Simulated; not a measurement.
Single-point calculation, with input and output: WS2

System: WS2 (3 atoms in the cell).
Method: DFT LDA, scalar-relativistic, plane waves, PAW, no spin polarisation.

The structure derives from a Materials Project entry. It belongs to a series of runs on one base structure; here: mode 6 (345.0 1/cm) frozen in, largest displacement +0.263 A. Figures and captions count atoms from 1; the log counts them from 0 in places.

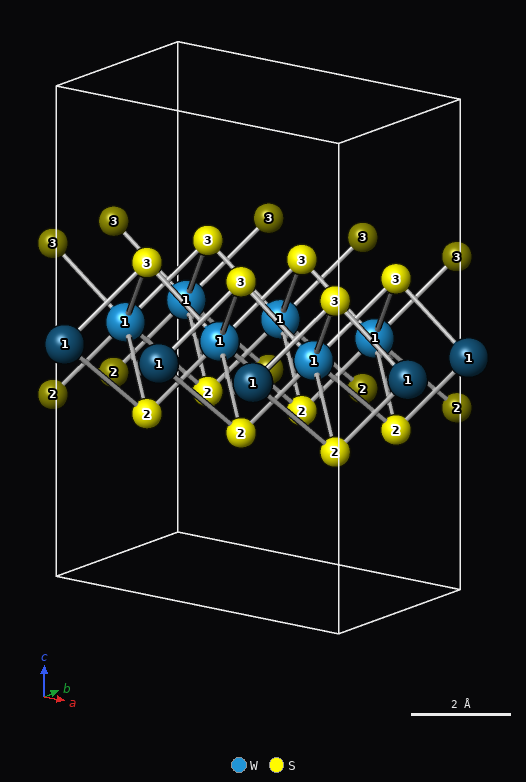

*The structure (ball-and-stick view of the 3 × 2 repeat of the cell, with the vacuum cut short, seen slightly off an axis; neighbours outside the cell are drawn fainter; atoms are numbered from 1 in the order of the input). An atom can appear more than once, as a periodic image.*

Near neighbours in the periodic cell (some may lie outside the picture): W has 6 S at 2.19 to 2.66 Å; S has 3 W at 2.19 to 2.66 Å.

Input file:
```yaml
crystal:
  lattice:
    - [3.1835163552, 0.0, 0.0]
    - [-1.5917581776, 2.7570060369, 0.0]
    - [0.0, 0.0, 16.95057789]
  atoms:
    - { symbol: W, position: [0.3045742046, 0.6666666667, 0.0] }
    - { symbol: S, position: [0.7491226589, 0.3333333333, 0.90799949] }
    - { symbol: S, position: [0.7491226589, 0.3333333333, 0.09200051] }
basis:
  ecutwfc: 420
kpoints:
  mp_grid: { grid: [12, 12, 2] }
hamiltonian:
  xc: lda
scf:
  occupations: { method: gaussian, width: 0.05 }
output:
  forces: true
  stress: true
  eigenvalues: true
  write_density: true
  write_potential: true
  elf: true
  volumetric_format: npy
```

Machine: 2 threads of AMD EPYC (Zen 3), 32 GiB of memory available, shared host.

Run as:
```bash
dft run input.yaml --threads 2 --pin off --max-ram 5120MiB --backend cpu --events-out ev --progress --plain --runs-dir out
```

The program's output:
```
Engine: dft, x86_64-unknown-linux-gnu
Pseudopotentials: kind: paw
Pseudopotential: W, paw, valence charge 14, recommended cutoff 420 eV (normal), W.paw
Pseudopotential: S, paw, valence charge 6, recommended cutoff 420 eV (normal), S.paw
Functional definition: SPW92
  exchange = slater_x
  correlation = pw_c
Crystal: 3 atoms, lattice volume = 148.775 Å³
Basis set: ecut = 420 eV, 2937 PW (Γ)
Bands: 17, of which v1, the nominal top of the filled ones, is band 13 counted from 1 (12 counted from 0)
Symmetry: 2 space group operations
Space group: Pm (ITA 6), of the structure as read, at distance tolerance 5.3e-5 Å
k-points: 148 of 288 (time reversal used)
Non-local potential: W, projectors of the file, l = 0: 3, l = 1: 2, l = 2: 2, l = 3: 1
Non-local potential: S, projectors of the file, l = 0: 2, l = 1: 2, l = 2: 2
PAW form: soft (Blöchl's): semilocal exchange-correlation on the pseudo side does not see the compensation charge
PAW frozen core: W, regenerated for the run's functional, and the local potential with it (the file was generated under x = pbe(κ = 0.804, μ = 0.2195149727645171), c = pbe(β = 0.06672455060314922))
PAW frozen core: S, regenerated for the run's functional, and the local potential with it (the file was generated under x = pbe(κ = 0.804, μ = 0.2195149727645171), c = pbe(β = 0.06672455060314922))
PAW one-centre angular grid: W, 590 points (default); XC on 64 Gauss nodes
PAW one-centre angular grid: S, 110 points (default); XC on 64 Gauss nodes
Initial density: superposition of atomic densities (neutral atoms: chi_scale 0, normalization atom), corrected by the library's trained network
Initial wavefunctions: pseudopotential atomic-orbital guess
Functional: x = slater, c = lda
SCF iter   1: F=—  HF=-11870.330490 eV  |F-HF|=—  |Δ(HF+E_count)|=         —  Δρ=7.05e-3  dr2=1.76e-1  ethr=1.77e-3  ⟨swp⟩=9.2  Hψ=18139  notcnv=0
preconditioner: auto → none  [insulator: Δε(μ)=0.454 eV  Ē_g=8.488 eV  σ=0.050 eV  W_gap=1.00  n_scr=10 (ndim 8)  ℏωp=12.9 eV  f_vac=0.610  D(μ)=0.00/eV (n_scr^D=0)  ε∞_Penn≈3.3]
SCF iter   2: F=—  HF=-11870.407502 eV  |F-HF|=—  |Δ(HF+E_count)|=   7.70e-2  Δρ=1.11e-2  dr2=6.73e-1  ethr=6.76e-4  ⟨swp⟩=3.6  Hψ=6433  notcnv=0  recentre
SCF iter   3: F=—  HF=-11870.304294 eV  |F-HF|=—  |Δ(HF+E_count)|=   1.03e-1  Δρ=2.88e-3  dr2=9.35e-3  ethr=6.76e-4  ⟨swp⟩=3.0  Hψ=4699  notcnv=0
SCF iter   4: F=—  HF=-11870.304064 eV  |F-HF|=—  |Δ(HF+E_count)|=   2.30e-4  Δρ=3.75e-4  dr2=1.61e-4  ethr=3.60e-5  ⟨swp⟩=2.7  Hψ=4916  notcnv=0
SCF iter   5: F=—  HF=-11870.304088 eV  |F-HF|=—  |Δ(HF+E_count)|=   2.37e-5  Δρ=1.12e-4  dr2=1.02e-5  ethr=6.17e-7  ⟨swp⟩=2.9  Hψ=5311  notcnv=0
SCF iter   6: F=—  HF=-11870.304037 eV  |F-HF|=—  |Δ(HF+E_count)|=   5.08e-5  Δρ=3.57e-5  dr2=8.31e-7  ethr=3.91e-8  ⟨swp⟩=2.1  Hψ=3709  notcnv=0
SCF iter   7: F=-11870.304038 eV  HF=-11870.304038 eV  |F-HF|=1.11e-8  |Δ(HF+E_count)|=   8.19e-7  Δρ=4.72e-6  dr2=1.48e-8  ethr=3.85e-10  ⟨swp⟩=15.1  Hψ=25134  notcnv=0
SCF 1 converged in 7 iterations: F = -11870.304038 eV  dr2 = 1.48e-8
  greatest PAW one-centre occupation: 1.000 electrons in one spin orbital (limit 2), on the W atom at site 0 (counted from 0), in its partial waves of l = 0
WARN: The output density's exchange-correlation potential varies sharply where the density is thin. Do not read a vacuum level from v_tot or v_xc, or from such a field of the output density. On a cell that repeats whose density bears no net charge and no dipole along the vacuum's axis use v_es (v_loc + v_h of the components); under efield.dipole_correction with no amplitude use v_es + v_field, which holds any external_charges[].barrier, or the levels of the report's work_function block, which leave it out; under a non-zero efield.amplitude the vacuum is tilted and has no level; on a cell that repeats and bears such a dipole with no correction it is tilted too, and efield.dipole_correction with no amplitude gives each side of its ramp a level where efield: is served; in a cell that repeats whose density bears a net charge (total_charge, or a fill off its count) it is curved and has none; of a slab under crystal.periodic whose density bears no net charge use v_es, which has a level on each side, short of where the two are joined; of another it falls or rises all the way out and has none; of a slab beside external_charges read slab_vacuum_level instead, which it has where they leave it neutral. The grid or the basis barely resolves most such structure, and the values can differ between equally converged runs; as a rule a tighter scf.convergence.dr2_threshold does not remove it. Where the density itself ripples (under the LDA too) a higher basis.ecutwfc lessens it. The files hold the spikes' plane waves up to the density's cutoff. Files: v_tot_of_output_density and the like, and their columns of v_z.tsv (output.write_potential); v_xc_of_output_density and the like, and their columns of v_comp_z.tsv (output.write_potential_components). Measured: with its Gaussian average of σ = 0.25 Å subtracted twice, the exchange-correlation potential is over 0.1 eV at 36 of the grid points where the equally averaged density (valence and model cores) is under 1e-3 e/Å³, and 0.155 eV at the most among them, at an averaged density of 2.0e-5 e/Å³. The input density's (outcome.potential() and, of a run that writes arrays, v_tot and v_xc) is over 0.1 eV, so measured, at 38 points of its own thin density, 0.154 eV at the most. See output.write_potential in the manual, Limitations
SCF converged after 7 iterations
Free energy (F): -11870.304038 eV
Harris-Foulkes:  -11870.304038 eV  (|F-HF|=1.11e-8)
Internal energy: -11870.304038 eV  (E = F + TS)
E sigma→0 (E₀):  -11870.304038 eV
Fermi energy:    0.810443 eV
--- Per-component energies (eV) ---
  E_band       = -471.314523
  E_kinetic    = 669.611084
  E_local      = -12433.524826  (includes V_loc(G=0)·N_el)
  E_nonlocal   = 66.066997
  E_hartree    = 5892.073456
  E_xc         = -458.729584
  E_vxc        = -415.875940  (∫ρ·V_xc dr)
  E_paw        = -9447.655754  (= ΣΔE_a)
  E_vpaw       = -141.734971  (= ΣTr[D̂ρ^β])
  E_aug_tail   = -0.000060  (compensation charges beyond the density's cutoff)
  E_ewald      = 3841.265100
  E_core_change = 0.589548  (= ΣΔE_core)
  E_smearing   = -0.000000  (= −TS)
  E_closure    = 0.000000  (closes the sum)
  Σ components = -11870.304038   (vs F -11870.304038, Δ=0.00e0)
--- Forces (eV/Å), atoms counted from 1 ---
  atom   1  W      6.58828129     0.63307520     0.00000000
  atom   2  S     -3.29415378    -0.31654494    -1.10565444
  atom   3  S     -3.29415378    -0.31654494     1.10565444
  max |Σ_I F_I| component: 2.63e-5 eV/Å
--- Stress (GPa, compression-positive) ---
       -0.348728       2.769290       0.000000
        2.769290      -0.140393       0.000000
        0.000000       0.000000       3.713340
  P = ⅓ Tr σ = 1.0747 GPa (10.747 kbar)
--- Band table (eV; the first three rows and the last of 148) ---
  k-point 0: bands = ["-73.7946", "-38.1951", "-37.9754", "-37.8649", "-14.6651", "-12.9621", "-6.2995", "-3.1168", "-2.9832", "-2.3322", "-1.8835", "-0.1547", "0.3037", "1.0398", "1.9483", "3.1375", "4.5334"]
  k-point 1: bands = ["-73.7946", "-38.1951", "-37.9754", "-37.8649", "-14.6651", "-12.9621", "-6.2995", "-3.1168", "-2.9832", "-2.3322", "-1.8835", "-0.1547", "0.3037", "1.0398", "1.9483", "3.1375", "4.5327"]
  k-point 2: bands = ["-73.7935", "-38.1909", "-37.9938", "-37.8753", "-14.5460", "-12.9277", "-6.1566", "-3.3612", "-3.1574", "-2.3864", "-1.8065", "-0.2318", "0.0490", "1.1376", "1.9648", "2.9972", "4.5343"]
  k-point 147: bands = ["-73.7782", "-38.1879", "-38.1399", "-38.0461", "-12.8498", "-11.8928", "-6.0576", "-5.5293", "-4.8257", "-3.9711", "-1.6073", "-1.4144", "0.2072", "2.8072", "2.9167", "3.3679", "4.9519"]
```

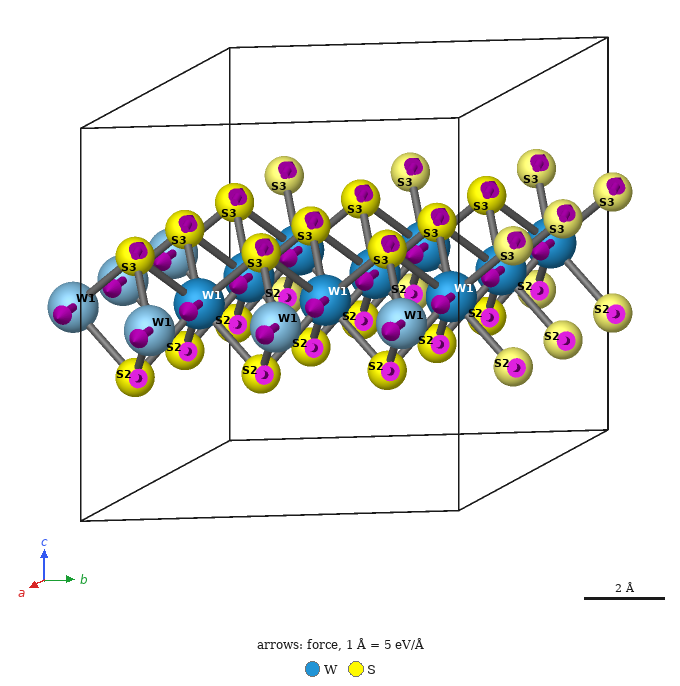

*Forces on the atoms as pink arrows (ball-and-stick view of the 3 × 3 repeat of the cell, with the vacuum cut short, seen slightly off an axis; neighbours outside the cell are drawn fainter; atoms are numbered from 1 in the order of the input).*

The largest act on W1 (6.62 eV/Å); S2, S3 (3.49 eV/Å). The geometry is not a stationary point of this energy.

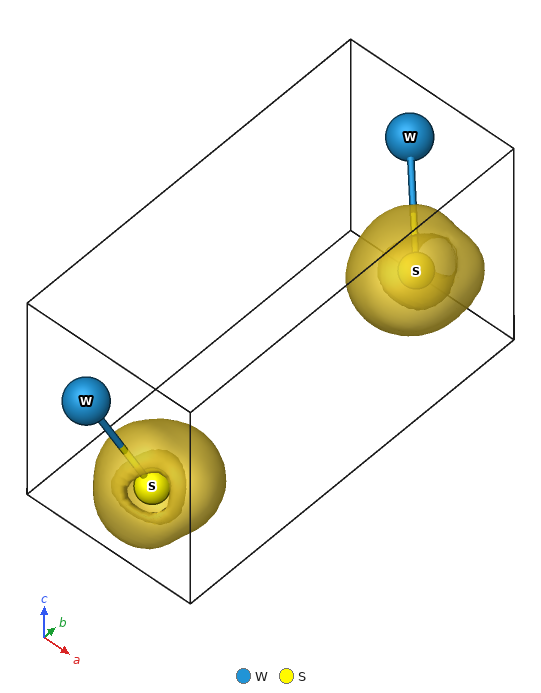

*Isosurface of the ELF at 0.75 (yellow), seen slightly off an axis. Only the valence region is drawn (cores and ρ < 0.01 e/Å³ removed). Sticks mark near contacts. The outline is the cell set on symmetry axes.*

Values along the shortest contacts: W–S (2.19 Å): the ELF is about 0.50 at the midpoint. W–S (2.44 Å): the ELF is about 0.45 at the midpoint. The fields are those of the smooth PAW valence density.

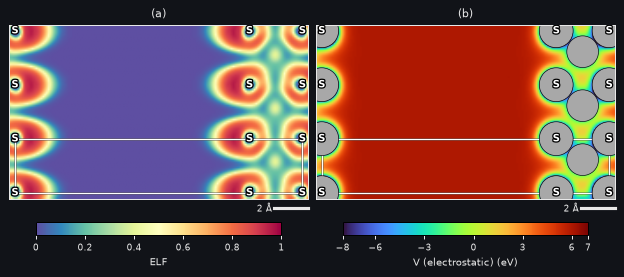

*(a) ELF; (b) electrostatic potential (local pseudopotential plus Hartree) felt by an electron on the (101̄) plane of the conventional cell. Grey discs, where drawn, cover atomic cores.*

The section cuts through S sites. Outside the cores the potential energy rises away from the atoms and is highest about 2.8 Å from the nearest atoms; outside the discs it spans about 14 eV, and its zero is arbitrary.

Key numbers:

| quantity | value |
| --- | --- |
| outcome | converged |
| space group (tolerance 0.01 Å) | Pm (6) |
| electrons treated | 26 |
| free energy | −11870.3040 eV |
| Fermi energy | 0.810 eV |
| gap on the k-point mesh | 0.46 eV |
| pressure | 1.07 GPa |
| largest force (length of the vector) | 6.619 eV/Å |
| wall time | 18 s (CPU time 36 s) |
| peak memory | 0.65 GiB |

The program warns: the exchange-correlation potential is rough where the density is thin. Spin–orbit coupling is left out, which matters for W.
